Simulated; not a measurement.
**Na2Se(111) (Fm-3m bulk, 9 atomic planes (those closer than 0.6 Å count as one), 10 Å, Na-terminated): images, spectra and barriers**

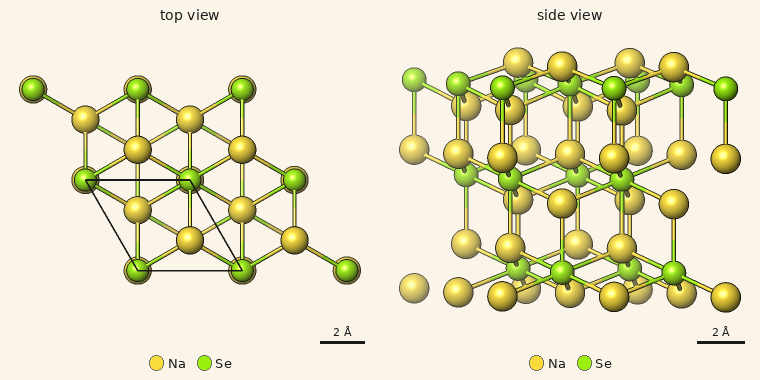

The relaxed structure from above and from the side.

Method: DFT PBE, scalar-relativistic, plane waves, PAW. Cutoff 420 eV, 15 × 15 k-points, Gaussian smearing 0.05 eV, dipole correction. The slab is a cut without reconstruction beyond its cell, at the source's lattice constants, with its lower half held fixed and the rest relaxed. No spin polarisation. The run couldn't confirm all of its levels under its output density.

Images follow the Tersoff–Hamann model: the current is the local density of the sample's states between the Fermi level and the bias, at the tip's centre. Zero bias is put in the middle of the gap by convention. Bias windows are sharp sums over the levels of the k mesh.

```yaml
crystal:
  lattice:
    - [4.81469, 0.00000, 0.00000]
    - [-2.40735, 4.16964, 0.00000]
    - [0.00000, 0.00000, 26.82795]
  atoms:
    - { symbol: Na, position: [0.00000, 0.00000, 0.31683] }
    - { symbol: Se, position: [0.66667, 0.33333, 0.35347] }
    - { symbol: Na, position: [0.33333, 0.66667, 0.39010] }
    - { symbol: Na, position: [0.66667, 0.33333, 0.46337] }
    - { symbol: Se, position: [0.33333, 0.66667, 0.50043] }
    - { symbol: Na, position: [0.00000, 0.00000, 0.53813] }
    - { symbol: Na, position: [0.33333, 0.66667, 0.61040] }
    - { symbol: Se, position: [0.00000, 0.00000, 0.64985] }
    - { symbol: Na, position: [0.66667, 0.33333, 0.68210] }
```

Part 1: One image

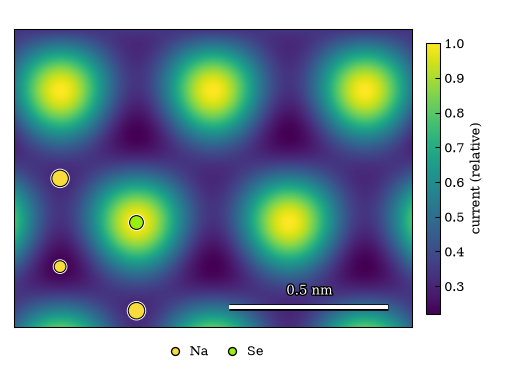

Constant-height image 3.5 Å above the topmost atom of this surface, sample bias −1.25 V. The atoms seen from above are drawn over one corner (deeper ones smaller).

**What lies under the maxima and minima of this image?**

The brightest spots lie over the Se atoms 0.9 Å below the top plane; the darkest points are over the sites above the Na atoms 1.9 Å below the top plane. The brightest point carries 4.5 times the current of the darkest.

Part 2: Approach curves

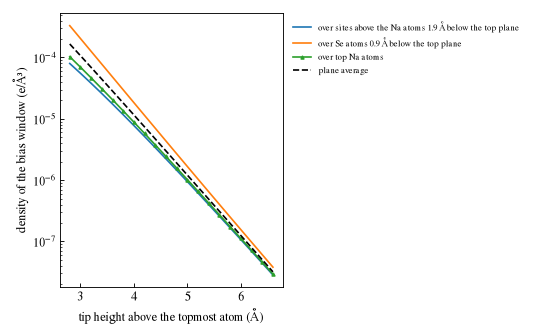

Approach curves over this surface at a sample bias of −1.60 V.

**How fast does the current decay, and what apparent barrier height does that imply?**

Near 4 Å the plane average falls as exp(−2.25 z/Å), a factor of 9.5 per ångström, which gives an apparent barrier of 4.8 eV (0.952 eV Å² times the slope squared). The vacuum level lies 3.03 eV above zero bias. The highest filled states lie 4.03 eV under it. The apparent barrier is above 4.03 eV. At 4 Å the 0.25 eV of states nearest the highest filled state carry 50 % of the density.

Part 3: Barrier map

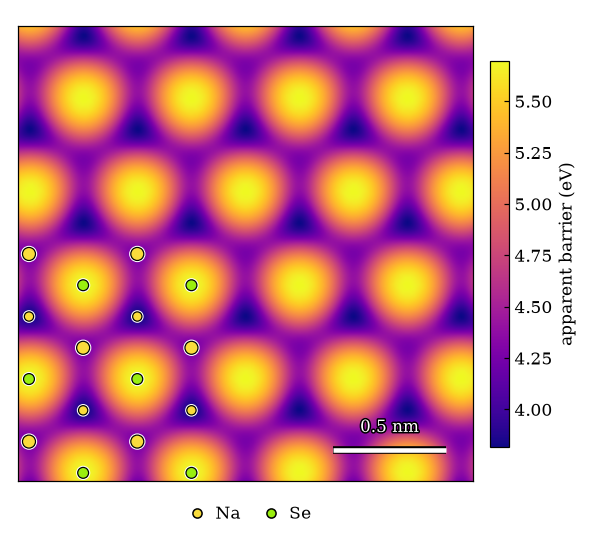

Map of the apparent barrier height, 0.952 eV Å² × (d ln I/dz)², 4.2 Å above this surface at −1.25 V; lighter colours are higher.

**Where is the apparent barrier highest and lowest, and over what range?**

It is highest, 5.7 eV, over the Se atoms 0.9 Å below the top plane, and lowest, 3.8 eV, over the sites above the Na atoms 1.9 Å below the top plane. The vacuum level lies 3.03 eV above zero bias, 4.03 eV above the highest filled states. The high values lie on or round the bright spots: there the density falls fastest, as the corrugation dies out with height.

Timing: of two timed runs behind this (inputs of 9 atoms), the shorter took 72 s of wall time and the longer 2.5 min, on one thread of Arm Neoverse V1. Of these: PBE relaxation, 72 s. Launch command: `dft run input.yaml --threads 1 --pin off --max-ram 2211MiB --backend cpu --events-out ev --progress --plain --runs-dir out`. The hosts were shared, so the times are rough. The program was a development build.
